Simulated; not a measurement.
# FH4NO2Zr: one molecule under many settings, part 2 of 2

Gaussian basis; the settings change from run to run.

## Step 9: r2SCANh/def2-TZVPD

in.yaml

```yaml
crystal:
  periodic: [false, false, false]
  atoms:
    - {symbol: N, position_ang: [0.519454, 1.345356, -0.861922]}
    - {symbol: Zr, position_ang: [0.198660, -0.295449, 0.296788]}
    - {symbol: O, position_ang: [-0.260443, -1.745998, -0.876341]}
    - {symbol: O, position_ang: [-1.115954, 0.183212, 1.613539]}
    - {symbol: F, position_ang: [1.824044, -0.766078, 1.217685]}
    - {symbol: H, position_ang: [0.823469, 1.334866, -1.825437]}
    - {symbol: H, position_ang: [0.384598, 2.304000, -0.572527]}
    - {symbol: H, position_ang: [-0.576213, -2.553307, -1.269765]}
    - {symbol: H, position_ang: [-1.797625, 0.193398, 2.277991]}
basis:
  gaussian: {orbitals: def2-TZVPD}
hamiltonian: {xc: {name: r2SCANh}}
output: {forces: true}
```

Command:

```sh
dft run in.yaml --threads 4 --pin off --events-out ev --progress --plain --max-ram 10444MiB
```

The program printed:

```text
Functional definition: r2SCANh
  name "r2SCANh"
  cite "Bursch, Neugebauer, Ehlert & Grimme, J. Chem. Phys. 156, 134105 (2022) doi:10.1063/5.0086040"
  cite "Furness, Kaplan, Ning, Perdew & Sun, J. Phys. Chem. Lett. 11, 8208 (2020) doi:10.1021/acs.jpclett.0c02405"
  cite "Furness, Kaplan, Ning, Perdew & Sun, J. Phys. Chem. Lett. 11, 9248 (2020) doi:10.1021/acs.jpclett.0c03077"
  parent r2scan
  parameter a = 0.1
  parameter k0 = 0.174
  parameter k1 = 0.065
  parameter a1 = 4.9479
  exchange = (1 - a)*r2scan_x(k0 = k0, k1 = k1, a1 = a1) + a*exact_x
  correlation = r2scan_c
1269 factors; their error is unknown
mean field evaluation 1: about -9632.3454 eV, gradient 1.1e2 eV
mean field evaluation 2: about -9534.1455 eV, gradient 2.5e2 eV
mean field evaluation 4: about -9653.0041 eV, gradient 1.4e1 eV
mean field evaluation 8: about -9653.3601 eV, gradient 2.8e-1 eV
mean field evaluation 16: about -9653.3718 eV, gradient 4.2e-4 eV
mean field -9653.37180910 eV, -354.7548706939 hartree, gradient 1.7e-5 eV, S^2 0.000000; 0 other end points of the search recorded, 0 dependent functions left out
the calculation of the forces begins
reference -9653.37183287 eV, -354.7548715676 hartree; 24, 24 occupied and 209, 209 virtual orbitals, 1269 factors
Total energy: -9653.37183287 eV, -354.7548715676 hartree
Atom 0 at     0.519454     1.345356    -0.861922 Å, force     0.008788     0.065935    -0.048049 eV/Å
Atom 1 at     0.198660    -0.295449     0.296788 Å, force     0.045596    -0.005684     0.018833 eV/Å
Atom 2 at    -0.260443    -1.745998    -0.876341 Å, force    -0.024048    -0.083093    -0.090397 eV/Å
Atom 3 at    -1.115954     0.183212     1.613539 Å, force    -0.082497     0.048736     0.081153 eV/Å
Atom 4 at     1.824044    -0.766078     1.217685 Å, force     0.069289    -0.019046     0.039514 eV/Å
Atom 5 at     0.823469     1.334866    -1.825437 Å, force    -0.006493     0.024841     0.016811 eV/Å
Atom 6 at     0.384598     2.304000    -0.572527 Å, force     0.009363    -0.009692    -0.028037 eV/Å
Atom 7 at    -0.576213    -2.553307    -1.269765 Å, force    -0.007538    -0.016388    -0.002164 eV/Å
Atom 8 at    -1.797625     0.193398     2.277991 Å, force    -0.012460    -0.005609     0.012336 eV/Å
Dipole moment:    -0.514897    -0.004828    -0.173573 e Å
```

Run time: 6 s. Hardware: 4 threads of Intel Xeon Platinum 8259CL at 2.50GHz, shared host; peak memory 0.67 GiB.

Largest force 0.126 eV/Å, dipole 2.61 D.

## Step 10: wB97M-V/def2-TZVPD

in.yaml: that of step 9 with these lines changed.

```diff
@@ -14,3 +14,3 @@
   gaussian: {orbitals: def2-TZVPD}
-hamiltonian: {xc: {name: r2SCANh}}
+hamiltonian: {xc: {name: wB97M-V}}
 output: {forces: true}
```

The command is unchanged.

The program printed:

```text
Functional definition: wB97M-V
  name "wB97M-V"
  cite "Mardirossian & Head-Gordon, J. Chem. Phys. 144, 214110 (2016) doi:10.1063/1.4952647"
  cite "Becke, J. Chem. Phys. 107, 8554 (1997) doi:10.1063/1.475007"
  cite "Vydrov & Van Voorhis, J. Chem. Phys. 133, 244103 (2010) doi:10.1063/1.3521275"
  # Of w^i u^j: cxij and so on, Table III.
  parameter omega = 0.3/bohr
  parameter cx = 0.15
  parameter cx01 = 1.007
  parameter cx10 = 0.259
  parameter css00 = 0.443
  parameter css04 = -1.437
  parameter css10 = -4.535
  parameter css20 = -3.390
  parameter css43 = 4.278
  parameter cos00 = 1.000
  parameter cos10 = 1.358
  parameter cos20 = 2.924
  parameter cos21 = -8.812
  parameter cos60 = -1.390
  parameter cos61 = 9.142
  parameter b = 6.0
  parameter c = 0.01
  gx(w, u) = 1 - cx + cx01*u + cx10*w
  gss(w, u) = css00 + css04*u^4 + css10*w + css20*w^2 + css43*w^4*u^3
  gos(w, u) = cos00 + cos10*w + (cos20 + cos21*u)*w^2 + (cos60 + cos61*u)*w^6
  exchange = spin_sum(e_x_unif_sr(omega)*gx(b97_w, b97_u_x)) + cx*exact_x_sr(omega) + exact_x_lr(omega)
  correlation = spin_sum(e_c_pw_mod_same_spin*gss(b97_w, b97_u_same))
      + integral(e_c_pw_mod_opposite_spin*gos(b97_w_opposite, b97_u_opposite)) + vv10(b, c)
1300 factors; their error is unknown
435 factors; integrals over basis functions are off by at most 1.5e-5 eV
mean field evaluation 1: about -9637.2451 eV, gradient 9.7e1 eV
mean field evaluation 2: about -9626.3754 eV, gradient 1.3e2 eV
mean field evaluation 4: about -9652.7744 eV, gradient 3.5e0 eV
mean field evaluation 8: about -9652.8050 eV, gradient 3.6e-2 eV
mean field evaluation 16: about -9652.8274 eV, gradient 1.1e-4 eV
mean field -9652.82737013 eV, -354.7348629310 hartree, gradient 1.2e-5 eV, S^2 0.000000; 0 other end points of the search recorded, 0 dependent functions left out
the calculation of the forces begins
reference -9652.82745648 eV, -354.7348661041 hartree; 24, 24 occupied and 209, 209 virtual orbitals, 1300 factors
Total energy: -9652.82745648 eV, -354.7348661041 hartree
Atom 0 at     0.519454     1.345356    -0.861922 Å, force     0.004104     0.077738    -0.058943 eV/Å
Atom 1 at     0.198660    -0.295449     0.296788 Å, force     0.056331     0.048753    -0.019434 eV/Å
Atom 2 at    -0.260443    -1.745998    -0.876341 Å, force    -0.041431    -0.109814    -0.086829 eV/Å
Atom 3 at    -1.115954     0.183212     1.613539 Å, force    -0.104359     0.031796     0.097631 eV/Å
Atom 4 at     1.824044    -0.766078     1.217685 Å, force     0.157058    -0.052764     0.095717 eV/Å
Atom 5 at     0.823469     1.334866    -1.825437 Å, force     0.007320     0.025835    -0.023403 eV/Å
Atom 6 at     0.384598     2.304000    -0.572527 Å, force     0.005181     0.031181    -0.016767 eV/Å
Atom 7 at    -0.576213    -2.553307    -1.269765 Å, force    -0.024167    -0.066647    -0.046246 eV/Å
Atom 8 at    -1.797625     0.193398     2.277991 Å, force    -0.060035     0.013923     0.058274 eV/Å
Dipole moment:    -0.518860    -0.014951    -0.167137 e Å
```

Wall time 11 s (4 threads of Intel Xeon Platinum 8259CL at 2.50GHz, shared host); peak memory 0.9 GiB.

Largest force 0.191 eV/Å, dipole 2.62 D.

## Step 11: All runs side by side

```
                level  charge  multiplicity  geometry  functions  energy (eV)     time
 PBE-QIDH/def2-mTZVPP       0             1   relaxed        149    -9643.068      8 s
    revPBE/def2-mTZVP       0             3   relaxed        131    -9649.912    2.3 s
r2SCAN50/ANO-RCC-VTZP       0             3    shaken        244  -106285.583    2 min
       wB97X-V/STO-3G      -1             2   relaxed         51  -103614.256  2.9 min
   PBE0-DH/cc-pVTZ-DK       0             1   relaxed        253  -106278.022     23 s
    PBEsol/def2-TZVPP      -1             2    shaken        236    -9615.407     22 s
       BLYP/def2-SVPD       0             1    shaken        155    -9644.298    2.4 s
   r2SCANh/def2-TZVPD       0             1   relaxed        233    -9653.372      6 s
   wB97M-V/def2-TZVPD       0             1   relaxed        233    -9652.827     11 s
```

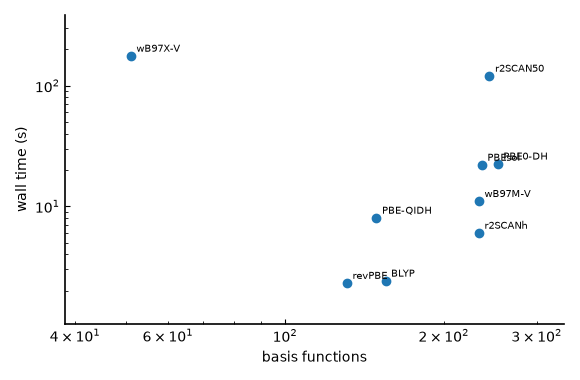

Wall time against the number of basis functions (shared host).

## Step 12: What came out

The summary covers parts 1 to 2.

| quantity | value |
| --- | --- |
| runs | 9 |
| quickest | revPBE/def2-mTZVP, 2.3 s |
| slowest | wB97X-V/STO-3G, 2.9 min |
| spread of total energies, same state and geometry | 96635.0 eV |
| dipole, same state and geometry | 2.61 to 2.68 D |

What this shows: Run time spans a factor of 76, from revPBE/def2-mTZVP to wB97X-V/STO-3G. The jobs differ in tasks and options as well as level. Total energies at one charge and spin differ by 96635 eV between levels, so only differences within one level mean anything. Some of these runs are scalar-relativistic and others not, which shifts the totals of all-electron atoms past neon by several eV an atom and more; core potentials, where a basis has them, take the core out of the total altogether. At the PBE0-D4/def2-TZVP geometry and in the same state, the sound runs without point charges leave forces up to 0.52 eV/Å (PBE-QIDH/def2-mTZVPP), against 13.5 eV/Å where the atoms were moved. At that geometry and state the dipole changes by 3 % between the lowest and highest value.
